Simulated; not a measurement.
**Geometry relaxation of Mg4O4**

Mg4O4, computed with RKS PBE-D4/def2-SVP.

The geometry: GFN1-xTB start. Figures and captions count atoms from 1; the log counts them from 0 in places.

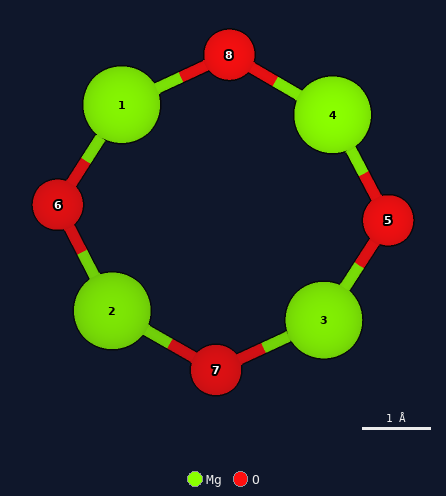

Figure 1. The starting structure (ball-and-stick view, seen on its broad side; atoms are numbered from 1 in the order of the input). Sticks mark near contacts. Bond lengths as drawn: Mg–O 1.76 Å.

Input file
```yaml
crystal:
  periodic: [false, false, false]
  atoms:
    - {symbol: Mg, position_ang: [-1.588280, 1.489280, 0.027410]}
    - {symbol: Mg, position_ang: [-1.532470, -1.564170, 0.116140]}
    - {symbol: Mg, position_ang: [1.588440, -1.487910, -0.046220]}
    - {symbol: Mg, position_ang: [1.525770, 1.556060, -0.102580]}
    - {symbol: O, position_ang: [2.441020, 0.052060, -0.117370]}
    - {symbol: O, position_ang: [-2.434560, -0.052200, 0.110840]}
    - {symbol: O, position_ang: [0.049290, -2.332240, 0.060920]}
    - {symbol: O, position_ang: [-0.049210, 2.339130, -0.049150]}
basis:
  gaussian: {orbitals: def2-SVP}
hamiltonian: {xc: pbe, dispersion: d4}
scf: {lower_state_search: "off"}
output: {orbitals: {seedname: orbitals}}
relax: {f_tol: 0.02, max_steps: 100}
```

Run as:
```bash
dft run in.yaml --threads 4 --pin off --events-out ev --progress --plain --max-ram 4787MiB
```

Output
```
Functional definition: PBE
  name "PBE"
  cite "Perdew, Burke & Ernzerhof, Phys. Rev. Lett. 77, 3865 (1996) doi:10.1103/PhysRevLett.77.3865"
  parent pbe
  parameter kappa = 0.804
  parameter beta = 0.06672455060314922
  exchange = pbe_x(kappa = kappa, mu = beta*pi^2/3)
  correlation = pbe_c(beta = beta)
these checks for a lower state are left out or cut short: stability, starts, cluster_reference, orbital_swaps, neighbouring_geometries, increment
1288 factors; their error is unknown
mean field evaluation 1: about -29893.1660 eV, gradient 1.5e2 eV
mean field evaluation 2: about -29351.1648 eV, gradient 3.5e2 eV
mean field evaluation 4: about -29935.5374 eV, gradient 3.0e1 eV
mean field evaluation 8: about -29937.2931 eV, gradient 5.4e-1 eV
mean field evaluation 16: about -29937.2230 eV, gradient 3.8e-4 eV
mean field -29937.22301213 eV, -1100.1726535172 hartree, gradient 1.3e-6 eV, S^2 0.000000; 0 other end points of the search recorded, 0 dependent functions left out
the calculation of the forces begins
reference -29937.22306526 eV, -1100.1726554695 hartree; 40, 40 occupied and 88, 88 virtual orbitals, 1288 factors
relax step   1: F+E_penalty+E_count = -29937.46653935 eV  Δ(F+E_penalty+E_count) = +0.000e0 eV  max|allowed force component| = 1.709e0 eV/Å  Δτ_max = 0.0000 Å  (19 SCF iters, accepted)
these checks for a lower state are left out or cut short: stability, starts, cluster_reference, orbital_swaps, neighbouring_geometries, increment
1288 factors; their error is unknown
mean field -29937.58207660 eV, -1100.1858488931 hartree, gradient 2.1e-6 eV, S^2 0.000000; 0 other end points of the search recorded, 0 dependent functions left out
the calculation of the forces begins
reference -29937.58212994 eV, -1100.1858508532 hartree; 40, 40 occupied and 88, 88 virtual orbitals, 1288 factors
relax step   2: F+E_penalty+E_count = -29937.81702367 eV  Δ(F+E_penalty+E_count) = -3.505e-1 eV  max|allowed force component| = 9.881e-1 eV/Å  Δτ_max = 0.0589 Å  (20 SCF iters, accepted)
these checks for a lower state are left out or cut short: stability, starts, cluster_reference, orbital_swaps, neighbouring_geometries, increment
1288 factors; their error is unknown
mean field evaluation 32: about -29937.7795 eV, gradient 1.7e-1 eV
mean field -29937.77971460 eV, -1100.1931119557 hartree, gradient 1.6e-6 eV, S^2 0.000000; 0 other end points of the search recorded, 0 dependent functions left out
the calculation of the forces begins
reference -29937.77976954 eV, -1100.1931139745 hartree; 40, 40 occupied and 88, 88 virtual orbitals, 1288 factors
relax step   3: F+E_penalty+E_count = -29938.00305404 eV  Δ(F+E_penalty+E_count) = -1.860e-1 eV  max|allowed force component| = 4.360e-2 eV/Å  Δτ_max = 0.1387 Å  (19 SCF iters, accepted)
these checks for a lower state are left out or cut short: stability, starts, cluster_reference, orbital_swaps, neighbouring_geometries, increment
1288 factors; their error is unknown
mean field -29937.78022899 eV, -1100.1931308591 hartree, gradient 3.0e-6 eV, S^2 0.000000; 0 other end points of the search recorded, 0 dependent functions left out
the calculation of the forces begins
reference -29937.78028371 eV, -1100.1931328699 hartree; 40, 40 occupied and 88, 88 virtual orbitals, 1288 factors
relax step   4: F+E_penalty+E_count = -29938.00379011 eV  Δ(F+E_penalty+E_count) = -7.361e-4 eV  max|allowed force component| = 2.361e-3 eV/Å  Δτ_max = 0.0062 Å  (20 SCF iters, accepted)
```

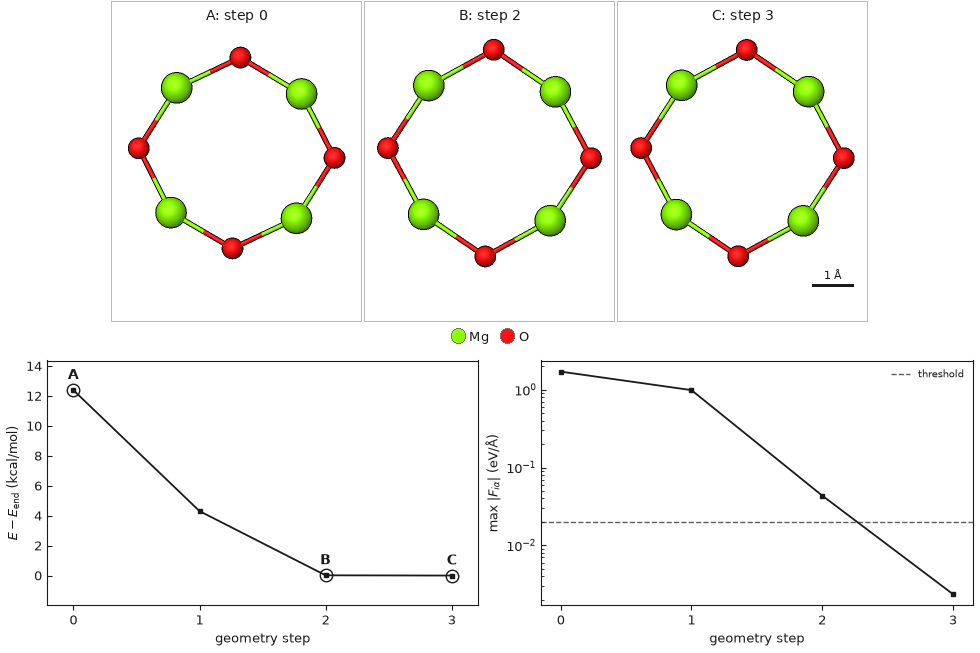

Figure 2. Frames of the relaxation (ball-and-stick view, seen at a tilt) above the curves, on which the letters mark them (the first geometry is step 0 here and step 1 in the log).

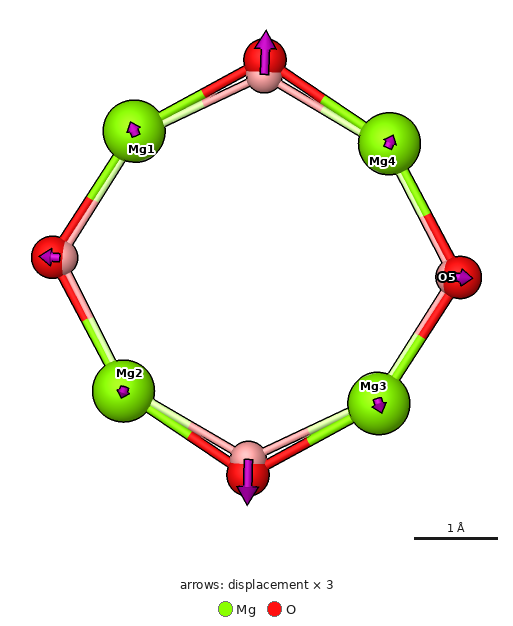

Figure 3. Start (faint) and end (solid) with the displacements as pink arrows, magnified 3 times (ball-and-stick view, seen at a tilt). The two geometries are laid on each other by the best rigid fit. Over 3 geometry steps the energy falls by 12.4 kcal/mol. Largest force component: 1.7 eV/Å at the start, 0.0024 eV/Å at the end. The largest move after the best rigid fit is that of O7, 0.19 Å. Largest moves by element: O 0.19 Å, Mg 0.07 Å. Among the contacts that change: Mg1–O6 1.760 → 1.843 Å. Among the angles that change: Mg2–O7–Mg3 125.4° → 118.4°, O6–Mg2–O7 146.7° → 151.7°, O5–Mg3–O7 147.7° → 151.7°. (Atoms are counted from 1 in the order of the input.)

```
Total energy: -29938.00384483 eV, -1100.2013485895 hartree
Atom 0 at    -1.615017     1.548809     0.036664 Å, force     0.001782    -0.002128    -0.000028 eV/Å
Atom 1 at    -1.546266    -1.614334     0.111322 Å, force     0.001826     0.002361    -0.000129 eV/Å
Atom 2 at     1.615020    -1.548810    -0.036669 Å, force    -0.001779     0.002168     0.000048 eV/Å
Atom 3 at     1.546265     1.614335    -0.111333 Å, force    -0.001867    -0.002319     0.000156 eV/Å
Atom 4 at     2.524235     0.052232    -0.118066 Å, force    -0.001824    -0.000006     0.000027 eV/Å
Atom 5 at    -2.524227    -0.052223     0.118263 Å, force     0.001818    -0.000054    -0.000131 eV/Å
Atom 6 at     0.054976    -2.525254     0.059510 Å, force    -0.000085     0.000730     0.000009 eV/Å
Atom 7 at    -0.054986     2.525255    -0.059701 Å, force     0.000128    -0.000753     0.000048 eV/Å
Dipole moment:     0.000003    -0.000009    -0.000017 e Å
Checks for a lower state left out: stability, starts, cluster_reference, orbital_swaps, neighbouring_geometries, increment
```

Trajectory as extended XYZ (Å, eV, eV/Å), 4 frames, from step=1 to step=4
```
8
Properties=species:S:1:pos:R:3:forces:R:3 step=1 energy=-29937.46654
Mg   -1.5883    1.4893    0.0274   -0.6251   0.6641   0.0085
Mg   -1.5325   -1.5642    0.1161   -0.5986  -0.6850   0.0527
Mg    1.5884   -1.4879   -0.0462    0.6442  -0.6512  -0.0180
Mg    1.5258    1.5561   -0.1026    0.6016   0.7104  -0.0369
O     2.4410    0.0521   -0.1174    1.6938   0.0120  -0.0871
O    -2.4346   -0.0522    0.1108   -1.7088  -0.0358   0.0717
O     0.0493   -2.3322    0.0609    0.0311  -1.6531   0.0435
O    -0.0492    2.3391   -0.0491   -0.0382   1.6386  -0.0344
8
Properties=species:S:1:pos:R:3:forces:R:3 step=2 energy=-29937.81702
Mg   -1.6133    1.5210    0.0354   -0.2643   0.2707   0.0073
Mg   -1.5545   -1.5949    0.1120   -0.2505  -0.2696   0.0195
Mg    1.6140   -1.5200   -0.0391    0.2798  -0.2577  -0.0049
Mg    1.5489    1.5886   -0.1100    0.2608   0.2887  -0.0178
O     2.4774    0.0525   -0.1139    0.9554   0.0079  -0.0451
O    -2.4721   -0.0525    0.1179   -0.9735  -0.0227   0.0450
O     0.0506   -2.3908    0.0554    0.0166  -0.9881   0.0212
O    -0.0511    2.3961   -0.0577   -0.0243   0.9707  -0.0251
8
Properties=species:S:1:pos:R:3:forces:R:3 step=3 energy=-29938.00305
Mg   -1.6114    1.5443    0.0363   -0.0170   0.0245   0.0011
Mg   -1.5430   -1.6099    0.1110   -0.0160  -0.0250   0.0021
Mg    1.6114   -1.5444   -0.0370    0.0169  -0.0246   0.0010
Mg    1.5431    1.6100   -0.1111    0.0164   0.0242  -0.0007
O     2.5303    0.0524   -0.1181   -0.0401  -0.0006   0.0008
O    -2.5304   -0.0524    0.1188    0.0404   0.0010  -0.0028
O     0.0550   -2.5294    0.0598   -0.0007   0.0436  -0.0020
O    -0.0550    2.5293   -0.0597    0.0000  -0.0430   0.0003
8
Properties=species:S:1:pos:R:3:forces:R:3 step=4 energy=-29938.00379
Mg   -1.6150    1.5488    0.0367    0.0018  -0.0021   0.0000
Mg   -1.5463   -1.6143    0.1113    0.0018   0.0024  -0.0001
Mg    1.6150   -1.5488   -0.0367   -0.0018   0.0022   0.0000
Mg    1.5463    1.6143   -0.1113   -0.0019  -0.0023   0.0002
O     2.5242    0.0522   -0.1181   -0.0018   0.0000   0.0000
O    -2.5242   -0.0522    0.1183    0.0018  -0.0001  -0.0001
O     0.0550   -2.5253    0.0595   -0.0001   0.0007   0.0000
O    -0.0550    2.5253   -0.0597    0.0001  -0.0008   0.0000
```

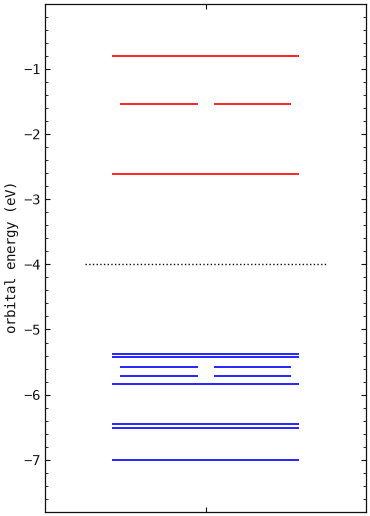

Figure 4. Orbital energies near the frontier; the dotted line parts filled from empty levels, and levels within 0.02 eV of each other stand side by side. Highest filled −5.37 eV, lowest empty −2.62 eV, 2.75 eV apart.

Summary

| quantity | value |
| --- | --- |
| outcome | converged |
| total energy | −29938.0038 eV |
| mean-field energy | −29937.7803 eV |
| dispersion energy | −0.2236 eV |
| HOMO | −5.37 eV |
| LUMO | −2.62 eV |
| largest force (length of the vector) at the end | 0.003 eV/Å |
| dipole moment | 0.00 D |
| hardware | 4 threads of Arm Neoverse V2, 23 GiB of memory available, shared host |
| wall time | 4.3 s (CPU time 16 s) |
| peak memory | 0.18 GiB |
